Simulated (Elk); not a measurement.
# Dielectric function and optical constants of CsI

Aim: the dielectric function of CsI, and the optical constants that follow from it.

Main program and level: Elk 11.2.3 (patched build); DFT, PBE, all-electron APW+lo, Dirac cores, scalar-relativistic bands, independent-particle optical response without local fields.

## 1. The starting structure

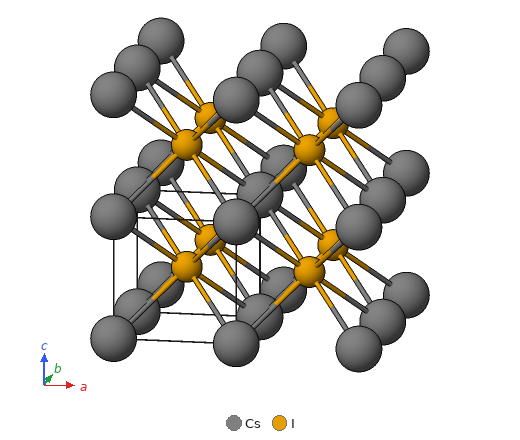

The starting structure, seen slightly off an axis (caesium grey, iodine orange). 2×2×2 cells are drawn. Some periodic images of atoms are drawn too.

## 2. Ground state

First the ground state: is it a metal or has it a gap?

This step: DFT, PBE, all-electron APW+lo, Dirac cores, scalar-relativistic bands, ground state (Elk 11.2.3 (patched build)).

Contents of elk.in:

```
tasks
  0
  120

xctype
  20

nempty
  14

lorbcnd
  .true.

rgkmax
  7.0

swidth
  0.0018375

maxscl
  100

epsengy
  1e-05

sppath
  './'

avec
  8.629812293329 0.000000000000 0.000000000000
  0.000000000000 8.629812293329 0.000000000000
  0.000000000000 0.000000000000 8.629812293329

atoms
  2
  'Cs.in'
  1
  0.000000000000 0.000000000000 0.000000000000   0.000 0.000 0.000
  'I.in'
  1
  0.500000000000 0.500000000000 0.500000000000   0.000 0.000 0.000

ngridk
  8 8 8
```

Started as:

```console
> OMP_NUM_THREADS=4 elk
```

Numbers of over 12 decimals in the logs are rounded to 6 here.

The program printed:

```text
┌─────────────────────────┐
│ Elk code version 11.2.3 │
└─────────────────────────┘

All units are atomic (Hartree, Bohr, etc.)

┌─────────────────────────────────────────────────┐
│ Ground-state run starting from atomic densities │
└─────────────────────────────────────────────────┘

Lattice vectors :
   8.629812293       0.000000000       0.000000000
   0.000000000       8.629812293       0.000000000
   0.000000000       0.000000000       8.629812293

Reciprocal lattice vectors :
  0.7280790235       0.000000000       0.000000000
   0.000000000      0.7280790235       0.000000000
   0.000000000       0.000000000      0.7280790235

Unit cell volume      :    642.6937085
Brillouin zone volume :   0.3859540091

Muffin-tin inner radius fraction :   0.1000000000E-01

Nuclei treated as point charges

Species : 1 (Cs)
 parameters loaded from : Cs.in
 name : caesium
 nuclear charge    :   -55.00000000
 electronic charge :    55.00000000
 atomic mass :    242271.8146
 muffin-tin radius :    2.800000000
 number of radial points in muffin-tin :   1393
 inner part over the whole radius :   0.9975634425E-02
 number on inner part of muffin-tin    :    996
 approximate nuclear radius :   0.9115647269E-04
 number of mesh points to nuclear radius :    503
 atomic positions (lattice), magnetic fields (Cartesian) :
  1 :   0.00000000  0.00000000  0.00000000    0.00000000  0.00000000  0.00000000

Species : 2 (I)
 parameters loaded from : I.in
 name : iodine
 nuclear charge    :   -53.00000000
 electronic charge :    53.00000000
 atomic mass :    231332.6972
 muffin-tin radius :    2.600000000
 number of radial points in muffin-tin :   1193
 inner part over the whole radius :   0.9964907323E-02
 number on inner part of muffin-tin    :    851
 approximate nuclear radius :   0.9002358621E-04
 number of mesh points to nuclear radius :    431
 atomic positions (lattice), magnetic fields (Cartesian) :
  1 :   0.50000000  0.50000000  0.50000000    0.00000000  0.00000000  0.00000000

Total number of atoms per unit cell :    2
Total muffin-tin volume :    165.5744992
 ratio of muffin-tin to unit cell volume :   0.2576258286

Spin treatment :
 spin-unpolarised

Number of Bravais lattice symmetries :   48
Number of crystal symmetries         :   48
Crystal has inversion symmetry
Real symmetric eigensolver will be used

k-point grid :      8     8     8
k-point offset :    0.000000000       0.000000000       0.000000000
k-point set is reduced with full crystal symmetry group
Total number of k-points :       35

Muffin-tin radius times maximum |G+k| :    7.000000000
 using average radius
Maximum |G+k| for APW functions       :    2.592592593
Maximum (1/2)|G+k|²                   :    3.360768176
Maximum |G| for potential and density :    12.00000000
Constant for pseudocharge density :    8
 order of it for each species :   15  15
 order of it for pair densities of each species (exact exchange by exxq0 0: 15) :   10   9
Radial integration step length :    1

G-vector grid sizes :     35    35    35
Number of G-vectors :    18805

Maximum angular momentum used for
 APW functions            :    8
 outer part of muffin-tin :    6
 inner part of muffin-tin :    2

Total nuclear charge    :   -108.0000000
Total core charge       :    72.00000000
Total valence charge    :    36.00000000
Total excess charge     :    0.000000000
Total electronic charge :    108.0000000

Effective Wigner radius, rₛ :    1.124166298

Number of empty states         :     28
Total number of valence states :     47
Total number of core states    :     72

Conduction state local-orbitals added automatically
Third-order local-orbitals added for an l without core states : F
Total number of local-orbitals :    131

Exchange-correlation functional :     20     0     0
 Perdew-Burke-Ernzerhof, Phys. Rev. Lett. 77, 3865 (1996)
 gradient requirement :    1
 generalised gradient approximation (GGA)

Smearing type :    3
 Fermi-Dirac
Smearing width :   0.1837500000E-02
Effective electronic temperature (K) :    580.2366081

Mixing type :    3
 Broyden mixing, J. Phys. A: Math. Gen. 17, L317 (1984)

Kohn-Sham potential initialised from atomic data

┌──────────────────────────────┐
│ Self-consistent loop started │
└──────────────────────────────┘

┌─────────────────┐
│ Loop number : 1 │
└─────────────────┘

Energies :
 Fermi                       :    -0.16411262099938E-01
 sum of occupied eigenvalues :     -9132.6604167864
 electron kinetic            :      15840.849239948
 core electron kinetic       :      15413.445999420
 Coulomb                     :     -30376.450313977
 Coulomb potential           :     -24474.899983216
 nuclear-nuclear             :     -1229.9271106613
 electron-nuclear            :     -33834.390804693
 Hartree                     :      4687.8676013771
 Madelung                    :     -18139.000322369
 xc potential                :     -498.60967351811
 exchange                    :     -368.59612093037
 correlation                 :     -5.837286
 electron entropic           :    -0.43433038113081E-11
 total energy                :     -14910.034480845

Density of states at Fermi energy :   0.5442783184E-07
 (states/Hartree/unit cell)

Estimated indirect band gap :   0.1520632687
 from k-point 15 to k-point 1
Estimated direct band gap   :   0.1537397937
 at k-point 1

Charges :
 core                        :    72.00000000
 valence                     :    36.00000000
 interstitial                :    4.071590036
 muffin-tins (core leakage)
  species : 1 (Cs)
   atom 1                    :    52.91567512     (  0.1215441242E-04)
  species : 2 (I)
   atom 1                    :    51.01273484     (  0.2014711390E-03)
 total in muffin-tins        :    103.9284100
 total calculated charge     :    107.9997827
 total charge                :    108.0000000
 error                       :   0.2173409015E-03

┌─────────────────┐
│ Loop number : 2 │
└─────────────────┘

Energies :
 Fermi                       :    -0.15243200662078E-01
 sum of occupied eigenvalues :     -9132.5694855750
 electron kinetic            :      15840.232219213
 core electron kinetic       :      15412.996968955
 Coulomb                     :     -30376.450818896
 Coulomb potential           :     -24474.885564369
 nuclear-nuclear             :     -1229.9271106613
 electron-nuclear            :     -33834.405359910
 Hartree                     :      4687.8816516761
 Madelung                    :     -18139.008036711
 xc potential                :     -497.91614041965
 exchange                    :     -368.59649736736
 correlation                 :     -5.837304
 electron entropic           :    -0.43426091024596E-11
 total energy                :     -14910.652401124

Density of states at Fermi energy :   0.5442744722E-07
 (states/Hartree/unit cell)

Estimated indirect band gap :   0.1518850244
 from k-point 15 to k-point 1
Estimated direct band gap   :   0.1535857238
 at k-point 1

Charges :
 core                        :    72.00000000
 valence                     :    36.00000000
 interstitial                :    4.071178095
 muffin-tins (core leakage)
  species : 1 (Cs)
   atom 1                    :    52.91710908     (  0.1215023988E-04)
  species : 2 (I)
   atom 1                    :    51.01171283     (  0.2014884213E-03)
 total in muffin-tins        :    103.9288219
 total calculated charge     :    107.9997826
 total charge                :    108.0000000
 error                       :   0.2173732750E-03

RMS change in Kohn-Sham potential (target) :   0.1167458405     (  0.1000000000E-05)
Absolute change in total energy (target)   :   0.6179202795     (  0.1000000000E-04)

[... 13 loops left out ...]

┌──────────────────┐
│ Loop number : 16 │
└──────────────────┘

Energies :
 Fermi                       :     0.107757
 sum of occupied eigenvalues :     -9121.2427174582
 electron kinetic            :      15841.117640874
 core electron kinetic       :      15412.750003619
 Coulomb                     :     -30376.117589216
 Coulomb potential           :     -24473.469243315
 nuclear-nuclear             :     -1229.9271106613
 electron-nuclear            :     -33835.025096018
 Hartree                     :      4688.8346174632
 Madelung                    :     -18139.382967558
 xc potential                :     -488.89111501687
 exchange                    :     -368.62074788536
 correlation                 :     -5.838750
 electron entropic           :    -0.42990026588660E-11
 total energy                :     -14909.459445866

Density of states at Fermi energy :   0.5442747022E-07
 (states/Hartree/unit cell)

Estimated indirect band gap :   0.1432534032
 from k-point 15 to k-point 1
Estimated direct band gap   :   0.1463562067
 at k-point 1

Charges :
 core                        :    72.00000000
 valence                     :    36.00000000
 interstitial                :    4.017115944
 muffin-tins (core leakage)
  species : 1 (Cs)
   atom 1                    :    53.01517737     (  0.1202877768E-04)
  species : 2 (I)
   atom 1                    :    50.96770668     (  0.2008704322E-03)
 total in muffin-tins        :    103.9828841
 total calculated charge     :    107.9997822
 total charge                :    108.0000000
 error                       :   0.2178439651E-03

RMS change in Kohn-Sham potential (target) :   0.8375402484E-08 (  0.1000000000E-05)
Absolute change in total energy (target)   :   0.5765372407E-05 (  0.1000000000E-04)

Convergence targets achieved

┌──────────────────┐
│ Loop number : 17 │
└──────────────────┘

Energies :
 Fermi                       :     0.107757
 sum of occupied eigenvalues :     -9121.2427170496
 electron kinetic            :      15841.117641090
 core electron kinetic       :      15412.750003775
 Coulomb                     :     -30376.117589374
 Coulomb potential           :     -24473.469243449
 nuclear-nuclear             :     -1229.9271106613
 electron-nuclear            :     -33835.025096161
 Hartree                     :      4688.8346174488
 Madelung                    :     -18139.382967649
 xc potential                :     -488.89111469038
 exchange                    :     -368.62074788561
 correlation                 :     -5.838750
 electron entropic           :    -0.42990030670965E-11
 total energy                :     -14909.459445809

Density of states at Fermi energy :   0.5442746993E-07
 (states/Hartree/unit cell)

Estimated indirect band gap :   0.1432534012
 from k-point 15 to k-point 1
Estimated direct band gap   :   0.1463562048
 at k-point 1

Charges :
 core                        :    72.00000000
 valence                     :    36.00000000
 interstitial                :    4.017115950
 muffin-tins (core leakage)
  species : 1 (Cs)
   atom 1                    :    53.01517737     (  0.1202877698E-04)
  species : 2 (I)
   atom 1                    :    50.96770668     (  0.2008704336E-03)
 total in muffin-tins        :    103.9828840
 total calculated charge     :    107.9997822
 total charge                :    108.0000000
 error                       :   0.2178439680E-03

┌──────────────────────────────┐
│ Self-consistent loop stopped │
└──────────────────────────────┘

Warning : core states of species 2 leak from the muffin-tin :   0.2008704336E-03

Wrote STATE.OUT
```

Run time: 12 s. Hardware: 4 threads of Arm Neoverse V2, shared host; peak memory 0.12 GiB; 37 s of CPU time.

Read-outs, printed or worked out from the files:

* total energy: -14909 Ha
* Fermi energy: 2.932 eV
* DOS at the Fermi level: 2.00e-9 states/eV/cell
* gap on the k-mesh: 3.898 eV
* direct gap on the mesh: 3.983 eV

There is a gap, 3.90 eV on this mesh (points off the mesh can give less), so no carriers' term is needed.

## 3. Independent particles

The spectrum is a sum over vertical transitions between filled and empty bands at the fixed density, so many empty bands are needed.

This step: DFT, PBE, all-electron APW+lo, Dirac cores, scalar-relativistic bands, independent-particle optical response without local fields (Elk 11.2.3 (patched build)).

elk.in: that of step 2 with these lines changed.

```diff
@@ -1,4 +1,6 @@
 tasks
-  0
-  120
+  121
+
+optcomp
+  1 1
 
@@ -17,9 +19,7 @@
 swidth
-  0.0018375
+  0.0036749
 
-maxscl
-  100
-
-epsengy
-  1e-05
+wplot
+  400 100 0
+  0.0 0.80849
```

Started as:

```console
> OMP_NUM_THREADS=4 elk
```

The program printed:

```text
┌─────────────────────────────────┐
│ Elk code version 11.2.3 started │
└─────────────────────────────────┘

Info(readinput): the functional depends on the density's gradient
 muffin-tin radial points multiplied by    2.00000
 (not where nrmtscf is given)

┌────────────────────┐
│ Current task : 121 │
└────────────────────┘

Info(dielectric):
 dielectric tensor written to EPSILON_ij.OUT
 optical conductivity written to SIGMA_ij.OUT
 for components
  i = 1, j = 1

┌──────────────────┐
│ Elk code stopped │
└──────────────────┘
```

Wall time 1.1 s (4 threads); peak memory 0.05 GiB; 5.2 s of CPU time.

Read-outs, printed or worked out from the files:

- electronic dielectric constant ε∞, mean over x, y and z (by symmetry where fewer were run): 3.688
- main peak of Im epsilon, first axis: 5.953 eV

The Im ε, E ∥ x has structure finer than the step of the table below, so its rows give means over 1 eV, whole bins alone (the curve runs from 0 to 20.0 eV). Peaks (eV: height): 5.9: 7.21, 6.5: 5.51, 7.4: 6.67, 13.4: 3.01.

Values under the direct gap are tails of Lorentzian lines. The Im ε, E ∥ x by photon energy; means over each step:

```csv
photon energy (eV),"Im ε, E ∥ x"
1,0.0118
2,0.0287
3,0.0661
4,0.477
5,2.92
6,5.90
7,4.87
8,2.95
9,1.42
10,1.51
11,1.77
12,2.47
13,2.57
14,2.32
15,1.93
16,0.830
17,1.01
18,0.673
19,0.374
```

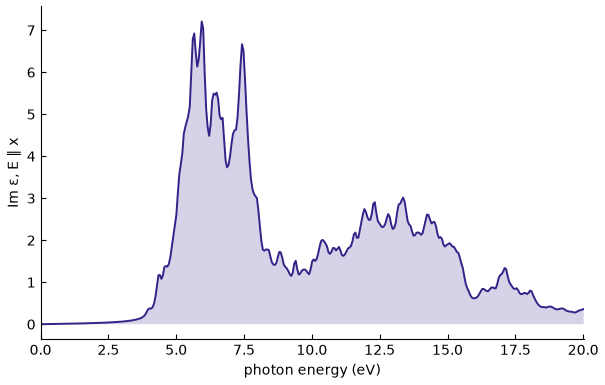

Im ε, E ∥ x against photon energy.

Re ε, E ∥ x against photon energy:

| photon energy (eV) | Re ε, E ∥ x |
| --- | --- |
| 0 | 3.69 |
| 1 | 3.74 |
| 2 | 3.94 |
| 3 | 4.36 |
| 4 | 5.43 |
| 5 | 7.32 |
| 6 | 2.09 |
| 7 | 2.13 |
| 8 | -1.06 |
| 9 | 0.430 |
| 10 | 1.60 |
| 11 | 1.33 |
| 12 | 1.25 |
| 13 | 0.799 |
| 14 | 0.212 |
| 15 | -0.450 |
| 16 | -0.360 |
| 17 | 0.0523 |
| 18 | -0.192 |
| 19 | -0.0448 |
| 20 | 0.176 |

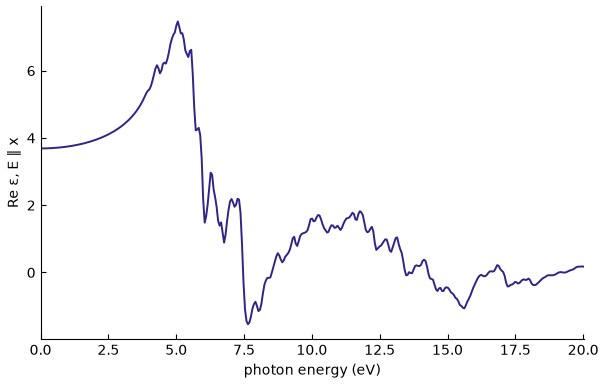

Re ε, E ∥ x, plotted against photon energy.

The loss function −Im 1/ε at q → 0, E ∥ x has structure finer than the step of the table below, so its rows give means over 1 eV, whole bins alone (the curve runs from 0 to 20.0 eV). Peaks (eV: height): 8.6: 0.694, 16.1: 1.42, 19.5: 3.21.

Values under the direct gap are tails of Lorentzian lines. Loss function −Im 1/ε at q → 0, E ∥ x against energy loss; means over each step:

| energy loss (eV) | loss function −Im 1/ε at q → 0, E ∥ x |
| --- | --- |
| 1 | 8.3e-4 |
| 2 | 0.00183 |
| 3 | 0.00338 |
| 4 | 0.0141 |
| 5 | 0.0489 |
| 6 | 0.130 |
| 7 | 0.185 |
| 8 | 0.367 |
| 9 | 0.595 |
| 10 | 0.364 |
| 11 | 0.344 |
| 12 | 0.307 |
| 13 | 0.357 |
| 14 | 0.429 |
| 15 | 0.469 |
| 16 | 0.974 |
| 17 | 0.963 |
| 18 | 1.29 |
| 19 | 2.61 |

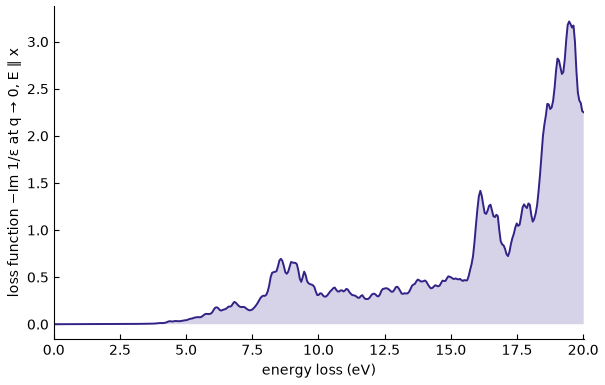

Loss function −Im 1/ε at q → 0, E ∥ x, plotted against energy loss.

Table of refractive index n and extinction k by photon energy:

```
photon energy (eV)      n        k
                 0   1.92        0
                 2   1.98  0.00706
                 4   2.33   0.0795
                 6   2.16     1.61
                 8  0.998     1.44
                10   1.37    0.532
                12   1.45    0.918
                14   1.09    0.986
                16  0.422    0.733
                18  0.544    0.698
                20  0.536    0.333
```

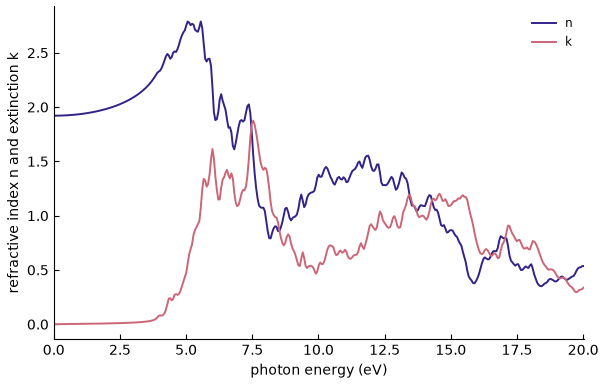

Refractive index n and extinction k, plotted against photon energy.

The reflectivity at normal incidence, E ∥ x has structure finer than the step of the table below, so its rows give means over 1 eV, whole bins alone (the curve runs from 0 to 20.0 eV). Peaks (eV: height): 6.0: 31.4, 6.5: 27.1, 7.6: 38.8, 13.5: 23.6, 15.7: 45.7, 17.7: 28.9, 18.3: 37.3.

The reflectivity at normal incidence, E ∥ x by photon energy; means over each step:

| photon energy (eV) | reflectivity at normal incidence, E ∥ x (%) |
| --- | --- |
| 1 | 10.2 |
| 2 | 10.9 |
| 3 | 12.5 |
| 4 | 16.3 |
| 5 | 22.6 |
| 6 | 27.2 |
| 7 | 25.2 |
| 8 | 31.4 |
| 9 | 11.1 |
| 10 | 7.60 |
| 11 | 9.30 |
| 12 | 14.1 |
| 13 | 17.2 |
| 14 | 20.5 |
| 15 | 28.7 |
| 16 | 32.5 |
| 17 | 19.9 |
| 18 | 29.8 |
| 19 | 25.6 |

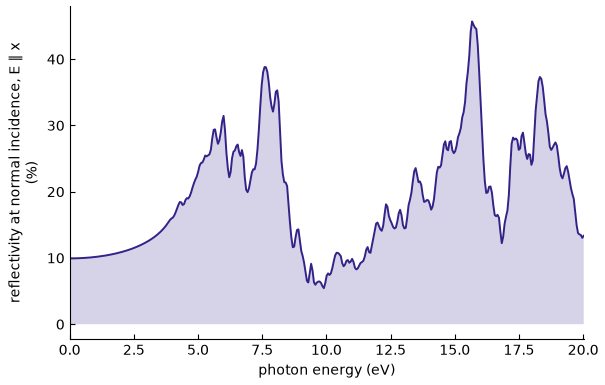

Reflectivity at normal incidence, E ∥ x, plotted against photon energy.

At chosen wavelengths:

```csv
wavelength (nm),n,k,R (%),1/α
1550,1.93,0.002,10.1,52 µm
1064,1.94,0.004,10.2,24 µm
450,2.05,0.012,11.9,2.9 µm
405,2.10,0.016,12.6,2.0 µm
365,2.16,0.022,13.5,1.3 µm
308,2.34,0.080,16.1,305 nm
193,2.03,1.350,26.2,11 nm
```

Below the direct gap, k and the depth come from the tails of the Lorentzian lines, not from transitions.

Rows near the edge hang on the gap, which this functional as a rule makes too small, and phonon-assisted absorption is left out.

## 4. What came out

```json
{
 "electronic dielectric constant ε∞, mean over x, y and z (by symmetry where fewer were run) (independent particles)": "3.69",
 "main peak of Im epsilon, first axis": "5.95 eV"
}
```

What this shows: At this level (PBE, independent particles) CsI has ε∞ = 3.69 and n = 1.93 at 1550 nm, and Im ε peaks at 6.0 eV. On the mesh the gap is 3.90 eV and the least direct gap 3.98 eV, so on this mesh the band edges lie at different points. Distinct maxima of Im ε, read by a parabola through the highest points, lie at 5.65 eV (6.9), 5.95 eV (7.2), 6.48 eV (5.5) and 7.44 eV (6.7). Excitons and phonon-assisted transitions are missing, and so are local fields; PBE gaps are as a rule too small, which pulls the onset down and ε∞ up. Spin-orbit coupling is left out although heavy atoms are present. The sum runs over mesh points, so small or evenly spaced maxima can still be ripples of the mesh. The curves end at 20 eV, about where the summed bands run out.

[Machine, clock and banner lines and Python warnings are left out of the logs.]

[Logs are printed without paths, hosts, clocks, repeated set-up lines and the standing remarks that a program may print on its own settings, such as how far it seeks lower states.]

[Hosts, paths, dates, database ids (printed as entryN), source tags and the programs' standing remarks are cut or masked in the printed files.]
